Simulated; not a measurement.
Run report: C2H7NSi2, molecular dynamics (part 1 of 3)

The run: molecular dynamics of C2H7NSi2, SMILES N=C=C[SiH2][SiH3]. Method and program: RKS revPBE-d3bj/def2-SVP.

The geometry comes from this level: PBE0-D4/def2-TZVP. Figures and captions count atoms from 1; the log counts them from 0 in places.

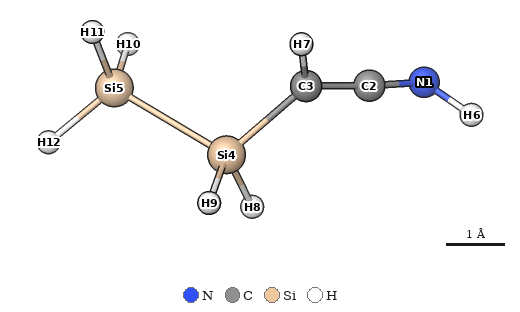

**Figure 1.** The structure as given in the input (ball-and-stick view, seen at a tilt; atoms are numbered from 1 in the order of the input). Bond lengths as drawn: C–C 1.31 Å, C–H 1.09 Å, C–N 1.21 Å, C–Si 1.85 Å, H–N 1.02 Å, H–Si 1.49 Å and Si–Si 2.34 Å.

## Summary

| quantity | value |
| --- | --- |
| outcome | finished |
| mean temperature over the second half | 714 K |
| trajectory | 50 steps, 50 fs |
| ensemble | nvt_langevin |
| temperature in the input | 1500 K |
| time step | 1 fs |
| potential energy (last step) | −19420.0173 eV |
| mean-field energy (last step) | −19419.3348 eV |
| dispersion energy (last step) | −0.6825 eV |
| SCF solution under orbital rotations (last step) | stable |
| largest force (length of the vector) (last step) | 2.368 eV/Å |
| dipole moment (last step) | 2.14 D |
| hardware | 4 threads of Intel Xeon, 15 GiB of memory available, shared host |
| wall time | 30 s (CPU time 1.8 min) |
| peak memory | 0.16 GiB |

## Remarks

So short a trajectory is not equilibrated. The logged temperature at the start can lie below the typed one, since it is counted over all degrees of freedom. The temperature stays far from the 1500 K of the thermostat over the second half: the run isn't equilibrated.

## Input
```yaml
crystal:
  periodic: [false, false, false]
  atoms:
    - {symbol: N, position_ang: [-3.022042, -0.039490, 1.105026]}
    - {symbol: C, position_ang: [-1.832899, 0.206261, 1.145699]}
    - {symbol: C, position_ang: [-0.533983, 0.352419, 1.125941]}
    - {symbol: Si, position_ang: [0.360001, 0.733899, -0.452095]}
    - {symbol: Si, position_ang: [1.826854, -1.005483, -1.007515]}
    - {symbol: H, position_ang: [-3.669953, 0.726832, 1.262878]}
    - {symbol: H, position_ang: [0.002548, 0.226669, 2.061123]}
    - {symbol: H, position_ang: [-0.652507, 0.918893, -1.526086]}
    - {symbol: H, position_ang: [1.138654, 1.997546, -0.314743]}
    - {symbol: H, position_ang: [1.069132, -2.260358, -1.259777]}
    - {symbol: H, position_ang: [2.773822, -1.243778, 0.116865]}
    - {symbol: H, position_ang: [2.617273, -0.668510, -2.223415]}
basis:
  gaussian: {orbitals: def2-SVP}
hamiltonian: {xc: {name: revPBE}, dispersion: d3bj}
md: {timestep: 1 fs, n_steps: 50, ensemble: nvt_langevin, temperature: 1500, initial_velocities: maxwell_boltzmann, friction: 0.01, seed: 551}
```

Launch command:
```bash
dft run in.yaml --threads 4 --pin off --events-out ev --progress --plain --max-ram 10444MiB
```

## What the program printed
```
Functional definition: revPBE
  name "revPBE"
  cite "Zhang & Yang, Phys. Rev. Lett. 80, 890 (1998) doi:10.1103/PhysRevLett.80.890"
  cite "Perdew, Burke & Ernzerhof, Phys. Rev. Lett. 77, 3865 (1996) doi:10.1103/PhysRevLett.77.3865"
  parameter kappa = 1.245
  parameter beta = 0.06672455060314922
  exchange = pbe_x(kappa = kappa, mu = beta*pi^2/3)
  correlation = pbe_c(beta = beta)
1286 factors; their error is unknown
mean field evaluation 1: about -19412.4867 eV, gradient 5.5e1 eV
mean field evaluation 2: about -19403.9466 eV, gradient 7.8e1 eV
mean field evaluation 4: about -19419.7719 eV, gradient 1.2e1 eV
mean field evaluation 8: about -19420.0952 eV, gradient 2.6e-1 eV
mean field evaluation 16: about -19420.0018 eV, gradient 2.8e-4 eV
mean field -19420.00181350 eV, -713.6719032961 hartree, gradient 2.7e-5 eV, S^2 0.000000; 0 other end points of the search recorded, 0 dependent functions left out
the calculation of the forces begins
reference -19420.00186503 eV, -713.6719051896 hartree; 27, 27 occupied and 86, 86 virtual orbitals, 1286 factors
md step     0: t =     0.00 fs  T =  1375.0 K  F+E_penalty+E_count = -19420.66922429 eV  E_kin = 2.132790 eV  (28 SCF iters)
these checks for a lower state are left out or cut short: starts, cluster_reference, orbital_swaps, neighbouring_geometries, increment
1286 factors; their error is unknown
mean field -19419.89042442 eV, -713.6678098231 hartree, gradient 2.1e-5 eV, S^2 0.000000; 0 other end points of the search recorded, 0 dependent functions left out
the calculation of the forces begins
reference -19419.89047631 eV, -713.6678117298 hartree; 27, 27 occupied and 86, 86 virtual orbitals, 1286 factors
md step     1: t =     1.00 fs  T =  1433.4 K  F+E_penalty+E_count = -19420.56047087 eV  E_kin = 2.223444 eV  (30 SCF iters, 3 dispersion substeps)
[... from here on the SCF iterations and repeated set-up lines of each step are left out, up to the last step ...]
md step     2: t =     2.00 fs  T =  1285.5 K  F+E_penalty+E_count = -19420.29917598 eV  E_kin = 1.993966 eV  (31 SCF iters, 3 dispersion substeps)
md step     3: t =     3.00 fs  T =  1165.3 K  F+E_penalty+E_count = -19420.08420736 eV  E_kin = 1.807484 eV  (30 SCF iters, 3 dispersion substeps)
md step     4: t =     4.00 fs  T =  1101.5 K  F+E_penalty+E_count = -19420.05878709 eV  E_kin = 1.708579 eV  (30 SCF iters, 3 dispersion substeps)
md step     5: t =     5.00 fs  T =  1189.6 K  F+E_penalty+E_count = -19420.14862230 eV  E_kin = 1.845195 eV  (31 SCF iters, 3 dispersion substeps)
md step     6: t =     6.00 fs  T =  1133.4 K  F+E_penalty+E_count = -19420.18391966 eV  E_kin = 1.758021 eV  (30 SCF iters, 3 dispersion substeps)
md step     7: t =     7.00 fs  T =  1062.7 K  F+E_penalty+E_count = -19420.11320541 eV  E_kin = 1.648343 eV  (30 SCF iters, 3 dispersion substeps)
md step     8: t =     8.00 fs  T =   960.2 K  F+E_penalty+E_count = -19420.00132238 eV  E_kin = 1.489409 eV  (30 SCF iters, 3 dispersion substeps)
md step     9: t =     9.00 fs  T =   860.8 K  F+E_penalty+E_count = -19419.92963145 eV  E_kin = 1.335235 eV  (31 SCF iters, 3 dispersion substeps)
md step    10: t =    10.00 fs  T =   794.7 K  F+E_penalty+E_count = -19419.86283379 eV  E_kin = 1.232635 eV  (31 SCF iters, 3 dispersion substeps)
md step    11: t =    11.00 fs  T =   731.3 K  F+E_penalty+E_count = -19419.78616155 eV  E_kin = 1.134333 eV  (32 SCF iters, 3 dispersion substeps)
md step    12: t =    12.00 fs  T =   717.0 K  F+E_penalty+E_count = -19419.75136848 eV  E_kin = 1.112094 eV  (31 SCF iters, 3 dispersion substeps)
md step    13: t =    13.00 fs  T =   817.6 K  F+E_penalty+E_count = -19419.80827804 eV  E_kin = 1.268245 eV  (32 SCF iters, 3 dispersion substeps)
md step    14: t =    14.00 fs  T =   824.6 K  F+E_penalty+E_count = -19419.94968868 eV  E_kin = 1.279031 eV  (31 SCF iters, 3 dispersion substeps)
md step    15: t =    15.00 fs  T =   987.7 K  F+E_penalty+E_count = -19420.09384830 eV  E_kin = 1.532012 eV  (30 SCF iters, 3 dispersion substeps)
md step    16: t =    16.00 fs  T =  1014.2 K  F+E_penalty+E_count = -19420.17915793 eV  E_kin = 1.573125 eV  (31 SCF iters, 3 dispersion substeps)
md step    17: t =    17.00 fs  T =  1083.1 K  F+E_penalty+E_count = -19420.20409533 eV  E_kin = 1.680049 eV  (31 SCF iters, 3 dispersion substeps)
md step    18: t =    18.00 fs  T =   936.1 K  F+E_penalty+E_count = -19420.20256237 eV  E_kin = 1.452008 eV  (30 SCF iters, 3 dispersion substeps)
md step    19: t =    19.00 fs  T =   915.2 K  F+E_penalty+E_count = -19420.19713940 eV  E_kin = 1.419556 eV  (30 SCF iters, 3 dispersion substeps)
md step    20: t =    20.00 fs  T =   987.5 K  F+E_penalty+E_count = -19420.19883790 eV  E_kin = 1.531752 eV  (30 SCF iters, 3 dispersion substeps)
md step    21: t =    21.00 fs  T =   951.1 K  F+E_penalty+E_count = -19420.18579304 eV  E_kin = 1.475344 eV  (30 SCF iters, 3 dispersion substeps)
md step    22: t =    22.00 fs  T =   935.9 K  F+E_penalty+E_count = -19420.16994466 eV  E_kin = 1.451638 eV  (30 SCF iters, 3 dispersion substeps)
md step    23: t =    23.00 fs  T =   920.0 K  F+E_penalty+E_count = -19420.16046472 eV  E_kin = 1.427064 eV  (30 SCF iters, 3 dispersion substeps)
md step    24: t =    24.00 fs  T =   877.5 K  F+E_penalty+E_count = -19420.12124714 eV  E_kin = 1.361033 eV  (30 SCF iters, 3 dispersion substeps)
md step    25: t =    25.00 fs  T =   866.9 K  F+E_penalty+E_count = -19420.05224510 eV  E_kin = 1.344613 eV  (30 SCF iters, 3 dispersion substeps)
md step    26: t =    26.00 fs  T =   873.3 K  F+E_penalty+E_count = -19419.96426538 eV  E_kin = 1.354547 eV  (30 SCF iters, 3 dispersion substeps)
md step    27: t =    27.00 fs  T =   747.0 K  F+E_penalty+E_count = -19419.89294863 eV  E_kin = 1.158708 eV  (30 SCF iters, 3 dispersion substeps)
md step    28: t =    28.00 fs  T =   686.9 K  F+E_penalty+E_count = -19419.86498420 eV  E_kin = 1.065402 eV  (30 SCF iters, 3 dispersion substeps)
md step    29: t =    29.00 fs  T =   661.6 K  F+E_penalty+E_count = -19419.88947470 eV  E_kin = 1.026241 eV  (30 SCF iters, 3 dispersion substeps)
md step    30: t =    30.00 fs  T =   660.7 K  F+E_penalty+E_count = -19419.94789926 eV  E_kin = 1.024895 eV  (30 SCF iters, 3 dispersion substeps)
md step    31: t =    31.00 fs  T =   766.7 K  F+E_penalty+E_count = -19420.02452211 eV  E_kin = 1.189242 eV  (30 SCF iters, 3 dispersion substeps)
md step    32: t =    32.00 fs  T =   716.5 K  F+E_penalty+E_count = -19420.09201006 eV  E_kin = 1.111440 eV  (30 SCF iters, 3 dispersion substeps)
md step    33: t =    33.00 fs  T =   817.9 K  F+E_penalty+E_count = -19420.14098934 eV  E_kin = 1.268707 eV  (30 SCF iters, 3 dispersion substeps)
md step    34: t =    34.00 fs  T =   817.4 K  F+E_penalty+E_count = -19420.16258450 eV  E_kin = 1.267838 eV  (30 SCF iters, 3 dispersion substeps)
md step    35: t =    35.00 fs  T =   739.0 K  F+E_penalty+E_count = -19420.14234377 eV  E_kin = 1.146349 eV  (30 SCF iters, 3 dispersion substeps)
md step    36: t =    36.00 fs  T =   812.4 K  F+E_penalty+E_count = -19420.11085221 eV  E_kin = 1.260136 eV  (31 SCF iters, 3 dispersion substeps)
md step    37: t =    37.00 fs  T =   763.6 K  F+E_penalty+E_count = -19420.08489084 eV  E_kin = 1.184465 eV  (31 SCF iters, 3 dispersion substeps)
md step    38: t =    38.00 fs  T =   714.0 K  F+E_penalty+E_count = -19420.07268009 eV  E_kin = 1.107572 eV  (30 SCF iters, 3 dispersion substeps)
md step    39: t =    39.00 fs  T =   720.4 K  F+E_penalty+E_count = -19420.07262281 eV  E_kin = 1.117496 eV  (30 SCF iters, 3 dispersion substeps)
md step    40: t =    40.00 fs  T =   683.0 K  F+E_penalty+E_count = -19420.04812947 eV  E_kin = 1.059416 eV  (30 SCF iters, 3 dispersion substeps)
md step    41: t =    41.00 fs  T =   654.0 K  F+E_penalty+E_count = -19420.00404174 eV  E_kin = 1.014448 eV  (30 SCF iters, 3 dispersion substeps)
md step    42: t =    42.00 fs  T =   665.2 K  F+E_penalty+E_count = -19419.94363302 eV  E_kin = 1.031844 eV  (30 SCF iters, 3 dispersion substeps)
md step    43: t =    43.00 fs  T =   582.4 K  F+E_penalty+E_count = -19419.87924720 eV  E_kin = 0.903418 eV  (31 SCF iters, 3 dispersion substeps)
md step    44: t =    44.00 fs  T =   571.7 K  F+E_penalty+E_count = -19419.83458064 eV  E_kin = 0.886825 eV  (31 SCF iters, 3 dispersion substeps)
md step    45: t =    45.00 fs  T =   601.9 K  F+E_penalty+E_count = -19419.81476459 eV  E_kin = 0.933593 eV  (30 SCF iters, 3 dispersion substeps)
md step    46: t =    46.00 fs  T =   670.9 K  F+E_penalty+E_count = -19419.83464490 eV  E_kin = 1.040685 eV  (31 SCF iters, 3 dispersion substeps)
md step    47: t =    47.00 fs  T =   626.0 K  F+E_penalty+E_count = -19419.87627860 eV  E_kin = 0.971015 eV  (31 SCF iters, 3 dispersion substeps)
md step    48: t =    48.00 fs  T =   693.1 K  F+E_penalty+E_count = -19419.92554519 eV  E_kin = 1.075042 eV  (31 SCF iters, 3 dispersion substeps)
md step    49: t =    49.00 fs  T =   749.0 K  F+E_penalty+E_count = -19419.98232054 eV  E_kin = 1.161837 eV  (31 SCF iters, 3 dispersion substeps)
these checks for a lower state are left out or cut short: starts, cluster_reference, orbital_swaps, neighbouring_geometries, increment
1286 factors; their error is unknown
mean field -19419.33474571 eV, -713.6473890068 hartree, gradient 2.4e-5 eV, S^2 0.000000; 0 other end points of the search recorded, 0 dependent functions left out
the calculation of the forces begins
reference -19419.33479572 eV, -713.6473908450 hartree; 27, 27 occupied and 86, 86 virtual orbitals, 1286 factors
1286 factors; their error is unknown
mean field evaluation 416: about -19411.4354 eV, gradient 5.6e1 eV
mean field -19419.33474571 eV, -713.6473890068 hartree, gradient 2.7e-5 eV, S^2 0.000000; 1 other end points of the search recorded, 0 dependent functions left out
the calculation of the forces begins
reference -19419.33479572 eV, -713.6473908450 hartree; 27, 27 occupied and 86, 86 virtual orbitals, 1286 factors
md step    50: t =    50.00 fs  T =   714.7 K  F+E_penalty+E_count = -19420.01728210 eV  E_kin = 1.108635 eV  (31 SCF iters, 3 dispersion substeps)
```

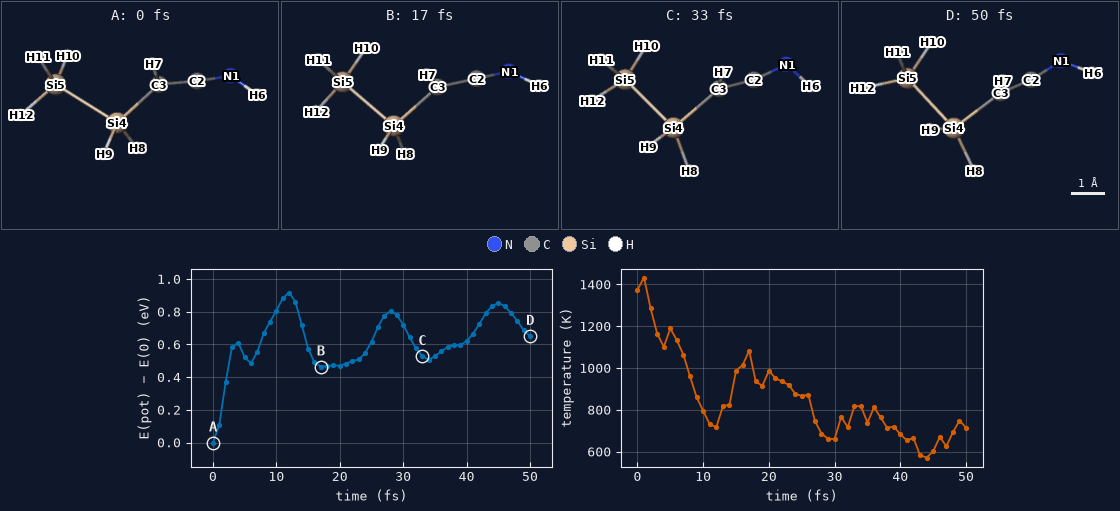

**Figure 2.** Frames of the molecular dynamics (ball-and-stick, seen on its broad side) above the curves, on which the letters mark them. The trajectory kept here has 51 frames over 50 fs. The temperature starts at 1375 K, ranges from 572 to 1433 K and averages 714 K over the second half. The potential energy ends 0.652 eV above its first value. After an unweighted best fit of the last frame on the first, the root-mean-square displacement is 0.64 Å, and H8 has moved furthest (1.03 Å).

```
Total energy: -19420.01733212 eV, -713.6724735948 hartree
Atom 0 at    -2.911314    -0.320040     1.123948 Å, force    -0.755778    -1.166565     0.179899 eV/Å
Atom 1 at    -1.898192     0.283311     0.817402 Å, force    -1.433187    -0.102271     0.945709 eV/Å
Atom 2 at    -0.774151     0.915922     0.757658 Å, force     2.037083     1.186023     0.223324 eV/Å
Atom 3 at     0.351214     0.999816    -0.710480 Å, force    -0.331647    -0.069883    -0.439363 eV/Å
Atom 4 at     1.405072    -1.133576    -0.671243 Å, force     0.858218    -0.335547     1.346347 eV/Å
Atom 5 at    -3.815962     0.150540     1.136583 Å, force    -0.348863     0.177373    -0.329178 eV/Å
Atom 6 at    -0.465832     1.419133     1.712614 Å, force    -0.045752    -0.372676    -0.475431 eV/Å
Atom 7 at    -0.498734     1.591165    -1.879576 Å, force     0.825866    -0.318651     0.359857 eV/Å
Atom 8 at     1.478357     1.788271    -0.131546 Å, force     0.189683     0.527853    -0.476198 eV/Å
Atom 9 at     0.516521    -2.286442    -0.152497 Å, force     0.162087     0.406010    -0.559373 eV/Å
Atom 10 at     2.200251    -0.784337     0.681898 Å, force    -0.466497    -0.250737    -1.027470 eV/Å
Atom 11 at     2.507188    -1.651989    -1.641401 Å, force    -0.691212     0.319069     0.251878 eV/Å
Dipole moment:    -0.322189     0.302536    -0.062149 e Å
```

## Trajectory as extended XYZ (Å, eV, eV/Å), 51 frames, from step=0 to step=50
```
12
Properties=species:S:1:pos:R:3:forces:R:3 step=0 time_fs=0.0 energy=-19420.66922 temperature=1375.0
N    -3.0220   -0.0395    1.1050   -1.2888  -0.7804  -0.1572
C    -1.8329    0.2063    1.1457    0.2422   0.1720   0.1237
C    -0.5340    0.3524    1.1259    0.8563   0.0978  -0.1676
Si    0.3600    0.7339   -0.4521    0.1771  -0.0465  -0.1012
Si    1.8269   -1.0055   -1.0075   -0.0924   0.1134   0.0252
H    -3.6700    0.7268    1.2629   -0.4603   0.4476   0.0897
H     0.0025    0.2267    2.0611    0.3675  -0.0658   0.5123
H    -0.6525    0.9189   -1.5261   -0.2123   0.0364  -0.2495
H     1.1387    1.9975   -0.3147    0.1953   0.2869   0.0043
H     1.0691   -2.2604   -1.2598   -0.1745  -0.2813  -0.0554
H     2.7738   -1.2438    0.1169    0.2057  -0.0497   0.2537
H     2.6173   -0.6685   -2.2234    0.1842   0.0695  -0.2780
12
Properties=species:S:1:pos:R:3:forces:R:3 step=1 time_fs=1.0 energy=-19420.56047 temperature=1433.4
N    -3.0163   -0.0522    1.0945   -3.5648  -0.2510   0.1237
C    -1.8475    0.2052    1.1454    3.3443   0.5535   0.0962
C    -0.5285    0.3643    1.1078    0.2328  -0.1894   1.1231
Si    0.3701    0.7405   -0.4576   -0.0077  -0.2330  -0.1001
Si    1.8186   -1.0075   -0.9927   -1.0573  -0.1623  -0.6287
H    -3.6676    0.7316    1.3111    0.0667  -0.3554  -0.1784
H     0.0478    0.2397    2.0676   -0.4074   0.0328  -0.5787
H    -0.6493    0.8676   -1.5318   -0.1753   0.1704  -0.3038
H     1.1525    1.9839   -0.2801    0.2706   0.4845  -0.1004
H     1.0497   -2.2873   -1.2133   -0.0223   0.0537  -0.0315
H     2.7354   -1.2371    0.0843    0.9721  -0.2040   1.1017
H     2.5767   -0.6860   -2.2147    0.3484   0.1002  -0.5233
12
Properties=species:S:1:pos:R:3:forces:R:3 step=2 time_fs=2.0 energy=-19420.29918 temperature=1285.5
N    -3.0114   -0.0661    1.0846   -5.5391   0.1074   0.4347
C    -1.8600    0.2026    1.1455    6.0322   0.9457   0.0500
C    -0.5233    0.3751    1.0910   -0.3865  -0.3791   1.9224
Si    0.3807    0.7476   -0.4642   -0.2987  -0.3704  -0.1908
Si    1.8094   -1.0099   -0.9776   -1.8238  -0.4148  -1.1869
H    -3.6609    0.7360    1.3584    0.4445  -1.0024  -0.4915
H     0.0879    0.2591    2.0657   -0.9171   0.0549  -1.1880
H    -0.6464    0.8173   -1.5486   -0.0351   0.2834  -0.2258
H     1.1620    1.9760   -0.2463    0.3346   0.6342  -0.1979
H     1.0313   -2.3149   -1.1668    0.1143   0.3627  -0.0150
H     2.7113   -1.2307    0.0640    1.6168  -0.3255   1.7738
H     2.5338   -0.7024   -2.2125    0.4579   0.1040  -0.6850
12
Properties=species:S:1:pos:R:3:forces:R:3 step=3 time_fs=3.0 energy=-19420.08421 temperature=1165.3
N    -3.0089   -0.0801    1.0745   -6.6575   0.2378   0.6800
C    -1.8691    0.2003    1.1468    7.9264   1.2322  -0.0347
C    -0.5175    0.3855    1.0756   -1.0983  -0.4929   2.2144
Si    0.3910    0.7539   -0.4712   -0.6731  -0.5016  -0.3779
Si    1.7990   -1.0125   -0.9633   -1.9858  -0.5726  -1.3831
H    -3.6465    0.7335    1.3989    0.5310  -1.3221  -0.7337
H     0.1183    0.2802    2.0444   -1.1031   0.0137  -1.2630
H    -0.6457    0.7686   -1.5717    0.1737   0.3894  -0.0578
H     1.1680    1.9688   -0.2167    0.4118   0.7865  -0.2780
H     1.0177   -2.3318   -1.1215    0.1638   0.5082  -0.0257
H     2.7045   -1.2269    0.0634    1.8393  -0.3411   1.9336
H     2.4934   -0.7124   -2.2183    0.4718   0.0626  -0.6743
12
Properties=species:S:1:pos:R:3:forces:R:3 step=4 time_fs=4.0 energy=-19420.05879 temperature=1101.5
N    -3.0102   -0.0941    1.0655   -6.3012   0.2869   0.8380
C    -1.8714    0.1996    1.1487    8.2672   1.2181  -0.1812
C    -0.5124    0.3961    1.0619   -1.7221  -0.5270   2.0611
Si    0.4000    0.7592   -0.4793   -0.9887  -0.5235  -0.5627
Si    1.7876   -1.0149   -0.9498   -1.4348  -0.6846  -1.1897
H    -3.6235    0.7210    1.4300    0.3376  -1.2900  -0.8295
H     0.1397    0.3033    2.0032   -1.0020  -0.0672  -0.8932
H    -0.6491    0.7249   -1.5936    0.3861   0.4934   0.1125
H     1.1792    1.9638   -0.1918    0.4243   0.8358  -0.3569
H     1.0074   -2.3375   -1.0782    0.1519   0.5169  -0.0445
H     2.7193   -1.2229    0.0831    1.5134  -0.2349   1.4863
H     2.4611   -0.7198   -2.2336    0.3682  -0.0237  -0.4402
12
Properties=species:S:1:pos:R:3:forces:R:3 step=5 time_fs=5.0 energy=-19420.14862 temperature=1189.6
N    -3.0164   -0.1084    1.0581   -4.5372   0.3531   0.9250
C    -1.8668    0.1999    1.1505    7.0322   0.8653  -0.3935
C    -0.5089    0.4063    1.0505   -2.2818  -0.4648   1.4456
Si    0.4078    0.7641   -0.4884   -1.1413  -0.3856  -0.6392
Si    1.7759   -1.0169   -0.9370   -0.5445  -0.8145  -0.7458
H    -3.5968    0.6995    1.4522   -0.0383  -0.9726  -0.7701
H     0.1495    0.3311    1.9507   -0.5804  -0.1817  -0.1192
H    -0.6498    0.6871   -1.6118    0.5306   0.5910   0.2192
H     1.1995    1.9649   -0.1735    0.3215   0.7143  -0.4486
H     0.9967   -2.3394   -1.0323    0.1347   0.4897  -0.0614
H     2.7493   -1.2156    0.1184    0.8681  -0.0791   0.7209
H     2.4326   -0.7308   -2.2535    0.2364  -0.1152  -0.1328
```
